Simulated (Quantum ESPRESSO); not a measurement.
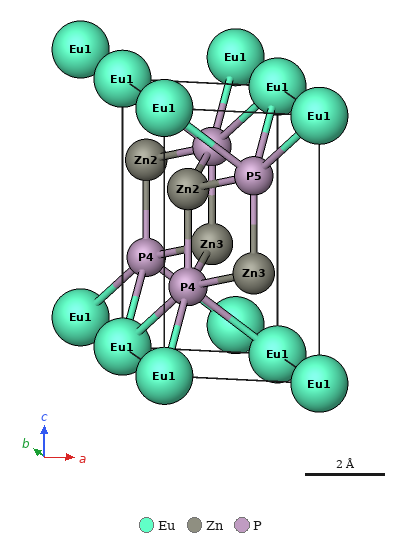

*The structure as given in the input (ball-and-stick view of the cell of the calculation, repeated 1 × 2 × 1, seen slightly off an axis; atoms are numbered from 1 in the order of the input).*

Near neighbours in the crystal (not all of them lie inside the picture): Eu has 6 P at 3.00 Å; Zn has 4 P at 2.44 to 2.51 Å; P has 3 Eu at 3.00 Å and 4 Zn at 2.44 to 2.51 Å.

**Band-structure run, with input and output: EuZn₂P₂ (part 1 of 4)**

The run: band-structure run of EuZn₂P₂ (P-3m1, 5 atoms in the cell). Method and program: Kohn-Sham DFT of a periodic cell, PBEsol, SSSP 1.3 efficiency PBE, spin-polarised (Quantum ESPRESSO 7.5).

The structure derives from a Materials Project entry.

The input:
```
&CONTROL
  calculation = 'scf'
  prefix = 'pwscf'
  outdir = './tmp'
  pseudo_dir = './pseudo'
  tprnfor = .true.
  tstress = .true.
  disk_io = 'low'
/
&SYSTEM
  ibrav = 0
  celldm(1) = 8
  nat = 5
  ntyp = 3
  ecutwfc = 55
  ecutrho = 440
  nbnd = 48
  input_dft = 'pbesol'
  occupations = 'smearing'
  smearing = 'fd'
  degauss = 0.00367493
  nspin = 2
  starting_magnetization(1) = 0.4118
  starting_magnetization(2) = 0
  starting_magnetization(3) = 0
/
&ELECTRONS
  conv_thr = 1d-09
  electron_maxstep = 120
  mixing_beta = 0.3
/
ATOMIC_SPECIES
Eu   151.9640 Eu.paw.z_17.atompaw.wentzcovitch.v1.2.upf
Zn    65.3800 Zn_pbe_v1.uspp.F.UPF
P     30.9738 P.pbe-n-rrkjus_psl.1.0.0.UPF
CELL_PARAMETERS alat
  0.9600253078654   0.0000000000000   0.0000000000000
 -0.4800126539445   0.8314063048922   0.0000000000000
  0.0000000000000   0.0000000000000   1.6324226784557
ATOMIC_POSITIONS crystal
Eu     0.0000000000    0.0000000000    0.0000000000
Zn     0.3333333333    0.6666666667    0.6340585700
Zn     0.6666666667    0.3333333333    0.3659414300
P      0.3333333333    0.6666666667    0.2702338200
P      0.6666666667    0.3333333333    0.7297661800
K_POINTS automatic
8 8 4 0 0 0
```

File bands.in:
```
&CONTROL
  calculation = 'bands'
  prefix = 'pwscf'
  outdir = './tmp'
  pseudo_dir = './pseudo'
  disk_io = 'low'
  verbosity = 'high'
/
&SYSTEM
  ibrav = 0
  celldm(1) = 8
  nat = 5
  ntyp = 3
  ecutwfc = 55
  ecutrho = 440
  nbnd = 48
  input_dft = 'pbesol'
  occupations = 'smearing'
  smearing = 'fd'
  degauss = 0.00367493
  nspin = 2
  starting_magnetization(1) = 0.4118
  starting_magnetization(2) = 0
  starting_magnetization(3) = 0
/
&ELECTRONS
  conv_thr = 1d-08
  electron_maxstep = 120
  mixing_beta = 0.3
  diago_full_acc = .true.
  startingwfc = 'random'
/
ATOMIC_SPECIES
Eu   151.9640 Eu.paw.z_17.atompaw.wentzcovitch.v1.2.upf
Zn    65.3800 Zn_pbe_v1.uspp.F.UPF
P     30.9738 P.pbe-n-rrkjus_psl.1.0.0.UPF
CELL_PARAMETERS alat
  0.9600253078654   0.0000000000000   0.0000000000000
 -0.4800126539445   0.8314063048922   0.0000000000000
  0.0000000000000   0.0000000000000   1.6324226784557
ATOMIC_POSITIONS crystal
Eu     0.0000000000    0.0000000000    0.0000000000
Zn     0.3333333333    0.6666666667    0.6340585700
Zn     0.6666666667    0.3333333333    0.3659414300
P      0.3333333333    0.6666666667    0.2702338200
P      0.6666666667    0.3333333333    0.7297661800
K_POINTS crystal
60
 0.0000000000  0.0000000000  0.0000000000 1
 0.0625000000  0.0000000000  0.0000000000 1
 0.1250000000  0.0000000000  0.0000000000 1
 0.1875000000  0.0000000000  0.0000000000 1
 0.2500000000  0.0000000000  0.0000000000 1
 0.3125000000  0.0000000000  0.0000000000 1
 0.3750000000  0.0000000000  0.0000000000 1
 0.4375000000  0.0000000000  0.0000000000 1
 0.5000000000  0.0000000000  0.0000000000 1
 0.4583333333  0.0833333333  0.0000000000 1
 0.4166666667  0.1666666667  0.0000000000 1
 0.3750000000  0.2500000000  0.0000000000 1
 0.3333333333  0.3333333333  0.0000000000 1
 0.2962962963  0.2962962963  0.0000000000 1
 0.2592592593  0.2592592593  0.0000000000 1
 0.2222222222  0.2222222222  0.0000000000 1
 0.1851851852  0.1851851852  0.0000000000 1
 0.1481481481  0.1481481481  0.0000000000 1
 0.1111111111  0.1111111111  0.0000000000 1
 0.0740740741  0.0740740741  0.0000000000 1
 0.0370370370  0.0370370370  0.0000000000 1
 0.0000000000  0.0000000000  0.0000000000 1
 0.0000000000  0.0000000000  0.1250000000 1
 0.0000000000  0.0000000000  0.2500000000 1
 0.0000000000  0.0000000000  0.3750000000 1
 0.0000000000  0.0000000000  0.5000000000 1
 0.0625000000  0.0000000000  0.5000000000 1
 0.1250000000  0.0000000000  0.5000000000 1
 0.1875000000  0.0000000000  0.5000000000 1
 0.2500000000  0.0000000000  0.5000000000 1
 0.3125000000  0.0000000000  0.5000000000 1
 0.3750000000  0.0000000000  0.5000000000 1
 0.4375000000  0.0000000000  0.5000000000 1
 0.5000000000  0.0000000000  0.5000000000 1
 0.4666666667  0.0666666667  0.5000000000 1
 0.4333333333  0.1333333333  0.5000000000 1
 0.4000000000  0.2000000000  0.5000000000 1
 0.3666666667  0.2666666667  0.5000000000 1
 0.3333333333  0.3333333333  0.5000000000 1
 0.3030303030  0.3030303030  0.5000000000 1
 0.2727272727  0.2727272727  0.5000000000 1
 0.2424242424  0.2424242424  0.5000000000 1
 0.2121212121  0.2121212121  0.5000000000 1
 0.1818181818  0.1818181818  0.5000000000 1
 0.1515151515  0.1515151515  0.5000000000 1
 0.1212121212  0.1212121212  0.5000000000 1
 0.0909090909  0.0909090909  0.5000000000 1
 0.0606060606  0.0606060606  0.5000000000 1
 0.0303030303  0.0303030303  0.5000000000 1
 0.0000000000  0.0000000000  0.5000000000 1
 0.5000000000  0.0000000000  0.5000000000 1
 0.5000000000  0.0000000000  0.3750000000 1
 0.5000000000  0.0000000000  0.2500000000 1
 0.5000000000  0.0000000000  0.1250000000 1
 0.5000000000  0.0000000000  0.0000000000 1
 0.3333333333  0.3333333333  0.0000000000 1
 0.3333333333  0.3333333333  0.1250000000 1
 0.3333333333  0.3333333333  0.2500000000 1
 0.3333333333  0.3333333333  0.3750000000 1
 0.3333333333  0.3333333333  0.5000000000 1
```

Hardware: 2 threads of AMD EPYC (Zen 3), 128 GiB of memory available, shared host.

Launch command:
```bash
OMP_NUM_THREADS=1 mpirun -n 2 pw.x -nk 2 -in pw.in > pw.out
OMP_NUM_THREADS=1 mpirun -n 2 pw.x -nk 2 -in bands.in > bands.out
```

Output:
```
This program is part of the open-source Quantum ESPRESSO suite
     for quantum simulation of materials; please cite
         "P. Giannozzi et al., J. Phys.:Condens. Matter 21 395502 (2009);
         "P. Giannozzi et al., J. Phys.:Condens. Matter 29 465901 (2017);
         "P. Giannozzi et al., J. Chem. Phys. 152 154105 (2020);
          URL
     in publications or presentations arising from this work. More details at

     file Eu.paw.z_17.atompaw.wentzcovitch.v1.2.upf: wavefunction(s)  6S 0P 5D 0D 4F 0F renormalized

     IMPORTANT: XC functional enforced from input :
     Exchange-correlation= PBESOL
                           (   1   4  10   8   0   0   0)
     Any further DFT definition will be discarded
     Please, verify this is what you really want

     Message from routine setup:
     using ibrav=0 with symmetry is DISCOURAGED, use correct ibrav instead

     K-points division:     npool     =       2
     Subspace diagonalization in iterative solution of the eigenvalue problem:
     a serial algorithm will be used

     G-vector sticks info
     --------------------
     sticks:   dense  smooth     PW     G-vecs:    dense   smooth      PW
     Sum        1789     889    253               104079    36733    5757

     Using Slab Decomposition

     bravais-lattice index     =            0
     lattice parameter (alat)  =       8.0000  a.u.
     unit-cell volume          =     667.1117 (a.u.)^3
     number of atoms/cell      =            5
     number of atomic types    =            3
     number of electrons       =        67.00
     number of Kohn-Sham states=           48
     kinetic-energy cutoff     =      55.0000  Ry
     charge density cutoff     =     440.0000  Ry
     scf convergence threshold =      1.0E-09
     mixing beta               =       0.3000
     number of iterations used =            8  plain     mixing
     Exchange-correlation= PBESOL
                           (   1   4  10   8   0   0   0)

     celldm(1)=   8.000000  celldm(2)=   0.000000  celldm(3)=   0.000000
     celldm(4)=   0.000000  celldm(5)=   0.000000  celldm(6)=   0.000000

     crystal axes: (cart. coord. in units of alat)
               a(1) = (   0.960025   0.000000   0.000000 )
               a(2) = (  -0.480013   0.831406   0.000000 )
               a(3) = (   0.000000   0.000000   1.632423 )

     reciprocal axes: (cart. coord. in units 2 pi/alat)
               b(1) = (  1.041639  0.601391 -0.000000 )
               b(2) = (  0.000000  1.202781  0.000000 )
               b(3) = (  0.000000 -0.000000  0.612586 )

     PseudoPot. # 1 for Eu read from file:
     Eu.paw.z_17.atompaw.wentzcovitch.v1.2.upf
     Pseudo is Projector augmented-wave + core cor, Zval = 17.0
     Generated using ATOMPAW code
     Shape of augmentation charge: BESSEL
     Using radial grid of 1109 points,  8 beta functions with:
                l(1) =   0
                l(2) =   0
                l(3) =   1
                l(4) =   1
                l(5) =   2
                l(6) =   2
                l(7) =   3
                l(8) =   3
     Q(r) pseudized with 0 coefficients

     PseudoPot. # 2 for Zn read from file:
     Zn_pbe_v1.uspp.F.UPF
     Pseudo is Ultrasoft, Zval = 20.0
     Generated by new atomic code, or converted to UPF format
     Using radial grid of  943 points,  6 beta functions with:
                l(1) =   0
                l(2) =   0
                l(3) =   1
                l(4) =   1
                l(5) =   2
                l(6) =   2
     Q(r) pseudized with  8 coefficients,  rinner =    1.100   1.100   1.100
                                                       1.100   1.100

     PseudoPot. # 3 for P  read from file:
     P.pbe-n-rrkjus_psl.1.0.0.UPF
     Pseudo is Ultrasoft + core correction, Zval =  5.0
     Generated using "atomic" code by A. Dal Corso  v.5.1
     Using radial grid of 1147 points,  6 beta functions with:
                l(1) =   0
                l(2) =   0
                l(3) =   1
                l(4) =   1
                l(5) =   2
                l(6) =   2
     Q(r) pseudized with 0 coefficients

     atomic species   valence    mass     pseudopotential
     Eu               17.00   151.96400     Eu( 1.00)
     Zn               20.00    65.38000     Zn( 1.00)
     P                 5.00    30.97380     P ( 1.00)

     Starting magnetic structure
     atomic species   magnetization
     Eu              0.412
     Zn              0.000
     P               0.000

     12 Sym. Ops., with inversion, found

   Cartesian axes

     site n.     atom                  positions (alat units)
         1        Eu     tau(   1) = (   0.0000000   0.0000000   0.0000000  )
         2        Zn     tau(   2) = (  -0.0000000   0.5542709   1.0350516  )
         3        Zn     tau(   3) = (   0.4800127   0.2771354   0.5973711  )
         4        P      tau(   4) = (  -0.0000000   0.5542709   0.4411358  )
         5        P      tau(   5) = (   0.4800127   0.2771354   1.1912869  )

     number of k points=    35  Fermi-Dirac smearing, width (Ry)=  0.0037
                       cart. coord. in units 2pi/alat
        k(    1) = (   0.0000000   0.0000000   0.0000000), wk =   0.0039062
        k(    2) = (   0.0000000   0.0000000   0.1531466), wk =   0.0078125
        k(    3) = (   0.0000000   0.0000000  -0.3062932), wk =   0.0039062
        k(    4) = (   0.0000000   0.1503477   0.0000000), wk =   0.0234375
        k(    5) = (   0.0000000   0.1503477   0.1531466), wk =   0.0234375
        k(    6) = (   0.0000000   0.1503477  -0.3062932), wk =   0.0234375
        k(    7) = (   0.0000000   0.3006953   0.0000000), wk =   0.0234375
        k(    8) = (   0.0000000   0.3006953   0.1531466), wk =   0.0234375
        k(    9) = (   0.0000000   0.3006953  -0.3062932), wk =   0.0234375
        k(   10) = (   0.0000000   0.4510430   0.0000000), wk =   0.0234375
        k(   11) = (   0.0000000   0.4510430   0.1531466), wk =   0.0234375
        k(   12) = (   0.0000000   0.4510430  -0.3062932), wk =   0.0234375
        k(   13) = (   0.0000000  -0.6013907   0.0000000), wk =   0.0117188
        k(   14) = (   0.0000000  -0.6013907   0.1531466), wk =   0.0234375
        k(   15) = (   0.0000000  -0.6013907  -0.3062932), wk =   0.0117188
        k(   16) = (   0.1302049   0.2255215   0.0000000), wk =   0.0234375
        k(   17) = (   0.1302049   0.2255215   0.1531466), wk =   0.0468750
        k(   18) = (   0.1302049   0.2255215  -0.3062932), wk =   0.0234375
        k(   19) = (   0.1302049   0.3758692   0.0000000), wk =   0.0468750
        k(   20) = (   0.1302049   0.3758692   0.1531466), wk =   0.0468750
        k(   21) = (   0.1302049   0.3758692  -0.3062932), wk =   0.0468750
        k(   22) = (   0.1302049   0.5262168   0.0000000), wk =   0.0468750
        k(   23) = (   0.1302049   0.5262168   0.1531466), wk =   0.0468750
        k(   24) = (   0.1302049   0.5262168  -0.3062932), wk =   0.0468750
        k(   25) = (   0.2604098   0.4510430   0.0000000), wk =   0.0234375
        k(   26) = (   0.2604098   0.4510430   0.1531466), wk =   0.0468750
        k(   27) = (   0.2604098   0.4510430  -0.3062932), wk =   0.0234375
        k(   28) = (   0.2604098   0.6013907   0.0000000), wk =   0.0234375
        k(   29) = (   0.2604098   0.6013907   0.1531466), wk =   0.0468750
        k(   30) = (   0.2604098   0.6013907  -0.3062932), wk =   0.0234375
        k(   31) = (   0.0000000   0.1503477  -0.1531466), wk =   0.0234375
        k(   32) = (   0.0000000   0.3006953  -0.1531466), wk =   0.0234375
        k(   33) = (   0.0000000   0.4510430  -0.1531466), wk =   0.0234375
        k(   34) = (  -0.1302049   0.3758692  -0.1531466), wk =   0.0468750
        k(   35) = (  -0.1302049   0.5262168  -0.1531466), wk =   0.0468750

     Dense  grid:   104079 G-vectors     FFT dimensions: (  54,  54,  90)

     Smooth grid:    36733 G-vectors     FFT dimensions: (  40,  40,  64)

     Generating pointlists ...
     new r_m :   0.2922 (alat units)  2.3377 (a.u.) for type    1
     new r_m :   0.2375 (alat units)  1.9004 (a.u.) for type    2
     new r_m :   0.2375 (alat units)  1.9004 (a.u.) for type    3

     Initial potential from superposition of free atoms

     starting charge      66.9947, renormalised to      67.0000
     Starting wfcs are   66 randomized atomic wfcs
     Checking if some PAW data can be deallocated...

     Self-consistent Calculation

     iteration #  1     ecut=    55.00 Ry     beta= 0.30
     Davidson diagonalization with overlap
     ethr =  1.00E-02,  avg # of iterations =  4.5

     total energy              =   -1584.39041875 Ry
     estimated scf accuracy    <       2.41867348 Ry

     total magnetization       =     6.57 Bohr mag/cell
     absolute magnetization    =     6.73 Bohr mag/cell

     iteration #  2     ecut=    55.00 Ry     beta= 0.30
     Davidson diagonalization with overlap
     ethr =  3.61E-03,  avg # of iterations =  3.4

     total energy              =   -1583.04621167 Ry
     estimated scf accuracy    <      33.94165653 Ry

     total magnetization       =     0.68 Bohr mag/cell
     absolute magnetization    =     0.72 Bohr mag/cell

     iteration #  3     ecut=    55.00 Ry     beta= 0.30
     Davidson diagonalization with overlap
     ethr =  3.61E-03,  avg # of iterations =  2.8

     total energy              =   -1585.60167115 Ry
     estimated scf accuracy    <       0.40131279 Ry

     total magnetization       =     7.00 Bohr mag/cell
     absolute magnetization    =     7.34 Bohr mag/cell

     iteration #  4     ecut=    55.00 Ry     beta= 0.30
     Davidson diagonalization with overlap
     ethr =  5.99E-04,  avg # of iterations =  1.6

     total energy              =   -1585.60231059 Ry
     estimated scf accuracy    <       0.31096768 Ry

     total magnetization       =     7.00 Bohr mag/cell
     absolute magnetization    =     7.34 Bohr mag/cell

     iteration #  5     ecut=    55.00 Ry     beta= 0.30
     Davidson diagonalization with overlap
     ethr =  4.64E-04,  avg # of iterations =  2.2

     total energy              =   -1585.61558963 Ry
     estimated scf accuracy    <       0.05757949 Ry

     total magnetization       =     7.00 Bohr mag/cell
     absolute magnetization    =     7.20 Bohr mag/cell

     iteration #  6     ecut=    55.00 Ry     beta= 0.30
     Davidson diagonalization with overlap
     ethr =  8.59E-05,  avg # of iterations =  3.9

     total energy              =   -1585.61362417 Ry
     estimated scf accuracy    <       0.01876547 Ry

     total magnetization       =     7.00 Bohr mag/cell
     absolute magnetization    =     7.16 Bohr mag/cell

     iteration #  7     ecut=    55.00 Ry     beta= 0.30
     Davidson diagonalization with overlap
     ethr =  2.80E-05,  avg # of iterations =  4.2

     total energy              =   -1585.61809643 Ry
     estimated scf accuracy    <       0.01693325 Ry

     total magnetization       =     6.87 Bohr mag/cell
     absolute magnetization    =     6.98 Bohr mag/cell

     iteration #  8     ecut=    55.00 Ry     beta= 0.30
     Davidson diagonalization with overlap
     ethr =  2.53E-05,  avg # of iterations =  1.1

     total energy              =   -1585.61715129 Ry
     estimated scf accuracy    <       0.00717328 Ry

     total magnetization       =     6.92 Bohr mag/cell
     absolute magnetization    =     7.03 Bohr mag/cell

     iteration #  9     ecut=    55.00 Ry     beta= 0.30
     Davidson diagonalization with overlap
     ethr =  1.07E-05,  avg # of iterations =  2.3

     total energy              =   -1585.61784655 Ry
     estimated scf accuracy    <       0.00003480 Ry

     total magnetization       =     6.98 Bohr mag/cell
     absolute magnetization    =     7.11 Bohr mag/cell

     iteration # 10     ecut=    55.00 Ry     beta= 0.30
     Davidson diagonalization with overlap
     ethr =  5.19E-08,  avg # of iterations =  6.0

     total energy              =   -1585.61783562 Ry
     estimated scf accuracy    <       0.00075301 Ry

     total magnetization       =     6.99 Bohr mag/cell
     absolute magnetization    =     7.13 Bohr mag/cell

     iteration # 11     ecut=    55.00 Ry     beta= 0.30
     Davidson diagonalization with overlap
     ethr =  5.19E-08,  avg # of iterations =  2.5

     total energy              =   -1585.61785875 Ry
     estimated scf accuracy    <       0.00009526 Ry

     total magnetization       =     6.99 Bohr mag/cell
     absolute magnetization    =     7.12 Bohr mag/cell

     iteration # 12     ecut=    55.00 Ry     beta= 0.30
     Davidson diagonalization with overlap
     ethr =  5.19E-08,  avg # of iterations =  1.4

     total energy              =   -1585.61785933 Ry
     estimated scf accuracy    <       0.00001496 Ry

     total magnetization       =     6.99 Bohr mag/cell
     absolute magnetization    =     7.12 Bohr mag/cell

     iteration # 13     ecut=    55.00 Ry     beta= 0.30
     Davidson diagonalization with overlap
     ethr =  2.23E-08,  avg # of iterations =  2.0

     total energy              =   -1585.61786231 Ry
     estimated scf accuracy    <       0.00000103 Ry

     total magnetization       =     6.99 Bohr mag/cell
     absolute magnetization    =     7.12 Bohr mag/cell

     iteration # 14     ecut=    55.00 Ry     beta= 0.30
     Davidson diagonalization with overlap
     ethr =  1.53E-09,  avg # of iterations =  2.9

     total energy              =   -1585.61786244 Ry
     estimated scf accuracy    <       0.00000031 Ry

     total magnetization       =     6.99 Bohr mag/cell
     absolute magnetization    =     7.12 Bohr mag/cell

     iteration # 15     ecut=    55.00 Ry     beta= 0.30
     Davidson diagonalization with overlap
     ethr =  4.70E-10,  avg # of iterations =  2.0

     total energy              =   -1585.61786250 Ry
     estimated scf accuracy    <          3.2E-09 Ry

     total magnetization       =     6.99 Bohr mag/cell
     absolute magnetization    =     7.12 Bohr mag/cell

     iteration # 16     ecut=    55.00 Ry     beta= 0.30
     Davidson diagonalization with overlap
     ethr =  4.79E-12,  avg # of iterations =  4.6

     total energy              =   -1585.61786250 Ry
     estimated scf accuracy    <       0.00000002 Ry

     total magnetization       =     6.99 Bohr mag/cell
     absolute magnetization    =     7.12 Bohr mag/cell

     iteration # 17     ecut=    55.00 Ry     beta= 0.30
     Davidson diagonalization with overlap
     ethr =  4.79E-12,  avg # of iterations =  4.0

     Magnetic moment per site  (integrated on atomic sphere of radius R)
     atom   1 (R=0.292)  charge= 14.6849  magn=  6.6800
     atom   2 (R=0.238)  charge= 18.3114  magn=  0.0057
     atom   3 (R=0.238)  charge= 18.3114  magn=  0.0057
     atom   4 (R=0.238)  charge=  3.0259  magn= -0.0225
     atom   5 (R=0.238)  charge=  3.0259  magn= -0.0225

     End of self-consistent calculation

 ------ SPIN UP ------------

          k = 0.0000 0.0000 0.0000 (  4549 PWs)   bands (ev):
```

Run time: the PBEsol band structure behind this (5 atoms in its input) needed 7.5 min on 2 MPI ranks of AMD EPYC 7R43 (Zen 3). The machine was shared with other jobs, which can slow a run.
